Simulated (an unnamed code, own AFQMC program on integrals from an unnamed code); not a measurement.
# ZrICl₂ (quartet): AFQMC on the coupled-cluster ladder as a fragment species, def2-TZVP, part 2 of 2

unnamed code, Gaussian basis, and an in-house AFQMC program on its integrals; all values are calculated; def2-TZVP, frozen cores. The steps go on from the part before.

### 7 CCSD(T) on UHF

The input, in.yaml:

```yaml
crystal:
  periodic: [false, false, false]
  atoms:
    - {symbol: Zr, position_ang: [0.545516, -0.569457, -0.549025]}
    - {symbol: Cl, position_ang: [2.412328, -1.752354, 0.266724]}
    - {symbol: Cl, position_ang: [-1.804195, -0.715284, -1.357816]}
    - {symbol: I, position_ang: [-0.613849, 2.051595, -1.309684]}
basis:
  gaussian: {orbitals: "def2-QZVPP.json"}
magnetization: {spin_polarized: true, initial_magnetization: 3}
correlation: {method: ccsd_t, electrons: outside_noble_gas}
```

The run is started by

```bash
> dft run in.yaml --threads 2 --pin off --events-out ev --progress --plain --max-ram 49920MiB --backend cuda --devices 0, --max-vram 37GiB
```

The program printed, shortened:

```text
Functional definition: HF
  name "HF"
  cite "Fock, Z. Phys. 61, 126 (1930) doi:10.1007/BF01340294"
  parent pbe
[...]
1826 factors; integrals over basis functions are off by at most 5.3e-4 eV
[...]
mean field -34351.20895042 eV, -1262.3836448421 hartree, gradient 2.6e-6 eV, S^2 3.772890; 23 other end points of the search recorded, 0 dependent functions left out
determinant -34351.20895042 eV, -1262.3836448421 hartree, with singles and doubles -34369.87832371 eV, -1263.0697316559 hartree
determinant -34351.11700110 eV, -1262.3802657669 hartree, with singles and doubles -34369.80845203 eV, -1263.0671639191 hartree
determinant -34350.47924125 eV, -1262.3568285249 hartree, with singles and doubles -34369.15590110 eV, -1263.0431831150 hartree
determinant -34350.44715303 eV, -1262.3556493046 hartree, with singles and doubles -34369.04864861 eV, -1263.0392416584 hartree
[...]
determinant -34348.84668135 eV, -1262.2968330552 hartree, with singles and doubles -34367.41873515 eV, -1262.9793434438 hartree
determinant -34348.19333381 eV, -1262.2728229757 hartree, with singles and doubles -34367.27379772 eV, -1262.9740170913 hartree
determinant -34351.20895042 eV, -1262.3836448421 hartree, with singles and doubles -34369.72705009 eV, -1263.0641724532 hartree
determinant -34351.11700110 eV, -1262.3802657669 hartree, with singles and doubles -34369.65781338 eV, -1263.0616280508 hartree
23 core orbitals not correlated: weight in the atoms' cores, before any rotation towards them, 0.989 or more for the frozen orbitals, at most 0.009 for the correlated occupied ones
reference -34351.20895042 eV, -1262.3836448421 hartree; 14, 11 occupied and 266, 269 virtual orbitals, 1826 factors
second order -17.26044799 eV of doubles, -0.00000000 eV of singles
cycle   1  -18.51809815 eV  change    1.5e-6 eV  update   2.9e-6
perturbative correction -0.94619080 eV, -0.0347718707 hartree
Total energy: -34370.67323937 eV, -1263.0989442676 hartree
```

It took 72 s on 1 × NVIDIA H100 80GB HBM3 with 2 threads of AMD EPYC 7R13 (Zen 3), shared host; peak host memory 6.7 GiB.

From the report: ⟨S²⟩ of the determinant 3.773 (pure quartet: 3.75); correlation -19.4643 eV; T1 0.019; largest double amplitude 0.02.

### 8 B3LYP (unrestricted)

Edit in.yaml of step 7 so:

```diff
@@ -8,4 +8,4 @@
 basis:
-  gaussian: {orbitals: "def2-QZVPP.json"}
+  gaussian: {orbitals: def2-TZVP}
 magnetization: {spin_polarized: true, initial_magnetization: 3}
-correlation: {method: ccsd_t, electrons: outside_noble_gas}
+hamiltonian: {xc: {name: B3LYP}}
```

The run is started by

```bash
> dft run in.yaml --threads 2 --pin off --events-out ev --progress --plain --max-ram 16640MiB --backend cpu
```

The program printed, shortened:

```text
Functional definition: B3LYP
  name "B3LYP"
  cite "Stephens, Devlin, Chabalowski & Frisch, J. Phys. Chem. 98, 11623 (1994) doi:10.1021/j100096a001"
  cite "Becke, Phys. Rev. A 38, 3098 (1988) doi:10.1103/PhysRevA.38.3098"
  cite "Lee, Yang & Parr, Phys. Rev. B 37, 785 (1988) doi:10.1103/PhysRevB.37.785"
  cite "Vosko, Wilk & Nusair, Can. J. Phys. 58, 1200 (1980) doi:10.1139/p80-159"
[...]
1292 factors; their error is unknown
[...]
mean field -34433.62018860 eV, -1265.4122019849 hartree, gradient 9.8e-6 eV, S^2 3.755392; 6 other end points of the search recorded, 0 dependent functions left out
reference -34433.62044807 eV, -1265.4122115203 hartree; 37, 34 occupied and 127, 130 virtual orbitals, 1292 factors
Total energy: -34433.62044807 eV, -1265.4122115203 hartree
```

It took 25 s on 2 threads of AMD EPYC 7R13 (Zen 3), shared host; peak memory 6.7 GiB.

From the report: ⟨S²⟩ of the determinant 3.755 (pure quartet: 3.75).

### 9 wB97M-V (unrestricted)

Edit in.yaml of step 8 so:

```diff
@@ -10,2 +10,3 @@
 magnetization: {spin_polarized: true, initial_magnetization: 3}
-hamiltonian: {xc: {name: B3LYP}}
+hamiltonian: {xc: {name: wB97M-V}}
+output: {orbitals: {seedname: orbitals}}
```

Launched as before.

The program printed, shortened:

```text
Functional definition: wB97M-V
  name "wB97M-V"
  cite "Mardirossian & Head-Gordon, J. Chem. Phys. 144, 214110 (2016) doi:10.1063/1.4952647"
  cite "Becke, J. Chem. Phys. 107, 8554 (1997) doi:10.1063/1.475007"
  cite "Vydrov & Van Voorhis, J. Chem. Phys. 133, 244103 (2010) doi:10.1063/1.3521275"
  # Of w^i u^j: cxij and so on, Table III.
[...]
  gx(w, u) = 1 - cx + cx01*u + cx10*w
  gss(w, u) = css00 + css04*u^4 + css10*w + css20*w^2 + css43*w^4*u^3
  gos(w, u) = cos00 + cos10*w + (cos20 + cos21*u)*w^2 + (cos60 + cos61*u)*w^6
[...]
      + integral(e_c_pw_mod_opposite_spin*gos(b97_w_opposite, b97_u_opposite)) + vv10(b, c)
1267 factors; their error is unknown
247 factors; integrals over basis functions are off by at most 2.9e-5 eV
[...]
mean field -34425.80091451 eV, -1265.1248489622 hartree, gradient 9.7e-6 eV, S^2 3.756325; 6 other end points of the search recorded, 0 dependent functions left out
reference -34425.80097233 eV, -1265.1248510871 hartree; 37, 34 occupied and 127, 130 virtual orbitals, 1267 factors
Total energy: -34425.80097233 eV, -1265.1248510871 hartree
```

It took 83 s on 2 threads of AMD EPYC 7R13 (Zen 3), shared host; peak memory 6.7 GiB.

From the report: ⟨S²⟩ of the determinant 3.756 (pure quartet: 3.75).

### 10 B2PLYP (unrestricted)

Edit in.yaml of step 9 so:

```diff
@@ -10,3 +10,3 @@
 magnetization: {spin_polarized: true, initial_magnetization: 3}
-hamiltonian: {xc: {name: wB97M-V}}
-output: {orbitals: {seedname: orbitals}}
+hamiltonian: {xc: {name: B2PLYP}}
+correlation: {electrons: outside_noble_gas}
```

The command is unchanged.

The program printed, shortened:

```text
Functional definition: B2PLYP
  name "B2PLYP"
  cite "Grimme, J. Chem. Phys. 124, 034108 (2006) doi:10.1063/1.2148954"
  cite "Becke, Phys. Rev. A 38, 3098 (1988) doi:10.1103/PhysRevA.38.3098"
  cite "Lee, Yang & Parr, Phys. Rev. B 37, 785 (1988) doi:10.1103/PhysRevB.37.785"
[...]
1267 factors; integrals over basis functions are off by at most 8.9e-4 eV
[...]
mean field -34405.73633627 eV, -1264.3874893121 hartree, gradient 9.0e-6 eV, S^2 3.760883; 6 other end points of the search recorded, 0 dependent functions left out
23 core orbitals not correlated: weight in the atoms' cores, before any rotation towards them, 0.992 or more for the frozen orbitals, at most 0.006 for the correlated occupied ones
reference -34405.73649914 eV, -1264.3874952976 hartree; 14, 11 occupied and 127, 130 virtual orbitals, 1267 factors
second order -18.92108637 eV of doubles, -0.00000000 eV of singles
Total energy: -34410.84519246 eV, -1264.5752363143 hartree
```

Run time: 25 s. Hardware: 2 threads of AMD EPYC 7R13 (Zen 3), shared host; peak memory 6.7 GiB.

From the report: ⟨S²⟩ of the determinant 3.761 (pure quartet: 3.75).

### 11 Phaseless AFQMC, CISD trial on UHF

It reads the integrals that the CCSD(T) run on this determinant wrote.

The run is started by

```bash
> afqmc ham --method phaseless --trial cisd --walkers 400 --populations 10 --least-time 60 --time-step 0.005 --steps-per-block 50 --equilibration-blocks 40 --max-blocks 4000 --target-error 0.0003 --factor-cut 1e-05 --start spin_pure --seed 712 --release-times 0.24,0.48,0.8,1.2 --release-step 0.04 --release-every 5 --taylor-order 6
```

The program printed:

```text
orbitals 141  electrons 14 11  factors 1118 of 1267
reference energy -1262.35071038 Eh
CCSD correlation -0.60795939 Eh in 20 cycles, weight of the determinant in the CISD state 0.7652
energy of the start -1262.957321 Eh
 block  time / (1/Eh)  mean weight  energy / Eh
     1     0.250  1.0010  -1262.933638
     2     0.500  0.9998  -1262.944214
     3     0.750  1.0012  -1262.957802
     4     1.000  0.9988  -1262.961965
     5     1.250  1.0008  -1262.968991
     6     1.500  0.9998  -1262.977251
     7     1.750  0.9999  -1262.981809
     8     2.000  1.0012  -1262.984680
     9     2.250  1.0005  -1262.981034
    10     2.500  0.9985  -1262.980530
    13     3.250  1.0001  -1262.995289
    19     4.750  0.9995  -1262.985770
    25     6.250  0.9999  -1262.988657
    31     7.750  0.9988  -1262.984119
    37     9.250  1.0011  -1262.997547
    43    10.750  0.9990  -1262.988523
    49    12.250  0.9997  -1262.991236
    55    13.750  0.9998  -1262.987607
    61    15.250  1.0005  -1262.992995
    67    16.750  0.9992  -1262.993248
    73    18.250  1.0009  -1262.988066
    79    19.750  0.9993  -1262.989900
    85    21.250  1.0005  -1262.987507
    91    22.750  1.0006  -1262.989887
    97    24.250  1.0014  -1262.992031
   103    25.750  0.9997  -1262.990951
   109    27.250  1.0014  -1262.999049
   115    28.750  1.0003  -1262.988541
   121    30.250  0.9998  -1262.977233
   127    31.750  0.9998  -1262.984204
   133    33.250  0.9991  -1262.987686
   139    34.750  0.9993  -1262.991076
   145    36.250  0.9995  -1262.989547
   151    37.750  1.0022  -1262.994859
   157    39.250  0.9999  -1262.987650
   163    40.750  0.9998  -1262.983881
   169    42.250  0.9980  -1262.986185
   175    43.750  1.0006  -1262.996238
   181    45.250  1.0013  -1262.986576
   187    46.750  1.0000  -1262.986614
   193    48.250  0.9987  -1262.991391
   199    49.750  1.0001  -1262.986653
   205    51.250  0.9992  -1262.988175
   211    52.750  1.0000  -1262.989948
   217    54.250  1.0008  -1262.989692
   223    55.750  0.9988  -1262.982869
   229    57.250  1.0004  -1262.995089
   235    58.750  1.0006  -1262.988126
   241    60.250  1.0001  -1262.986209
   247    61.750  0.9990  -1262.984759
   253    63.250  0.9985  -1262.987488
   259    64.750  1.0008  -1262.992895
   265    66.250  0.9991  -1262.986233
   271    67.750  0.9988  -1262.988143
error from the spread of 10 populations
released: time / (1/Eh)  energy / Eh  error  mean overlap
  0.24  -1262.988717  0.000633  0.9873
  0.48  -1262.988492  0.000843  0.9949
  0.80  -1262.989261  0.000947  0.9914
  1.20  -1262.990301  0.000846  0.9887
energy -1262.988165 +/- 0.000635 Eh
```

Energy -34367.6588 ± 0.0173 eV. Caveats: constraint bias not in the error; error above the target.

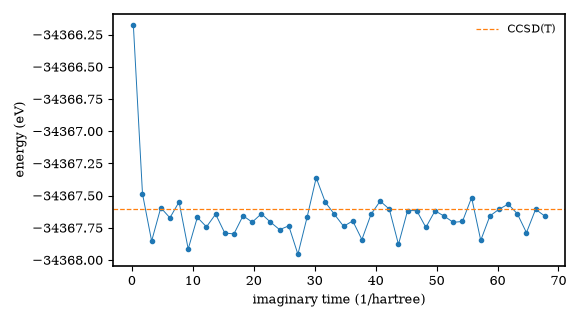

Block energies along the walk.

### 12 AFQMC on the ladder

On the UHF determinant, counted from CCSD(T) (a yardstick, not exact):

| level | energy (eV) | from CCSD(T) (kJ/mol) | statistical error (kJ/mol) |
| --- | --- | --- | --- |
| HF | -34350.3128 | +1668.2 |  |
| MP2 | -34365.4682 | +205.9 |  |
| CCSD | -34366.8562 | +72.0 |  |
| CCSD(T) | -34367.6026 | 0.0 |  |
| Phaseless AFQMC, CISD trial, step 0.005, 400 walkers | -34367.6588 | -5.4 | 1.7 |

The functionals' totals stand on their own zeros and serve differences with other points: PBE -34419.587 eV; r2SCAN -34432.125 eV; PBE0 -34421.648 eV; B3LYP -34433.620 eV; wB97M-V -34425.801 eV; B2PLYP -34410.845 eV.

### 13 What came out

The summary covers parts 1 to 2.

| quantity | value |
| --- | --- |
| Phaseless AFQMC, CISD trial on UHF from CCSD(T) | -5.4 ± 1.7 kJ/mol |

In words: On UHF the phaseless walk with the CISD trial lies -5.4 kJ/mol from CCSD(T), 3 times its error bar. Error bars are statistical and leave out the constraint, the time step and what remains of the start. I, Zr carry a core potential, and spin-orbit coupling is left out.
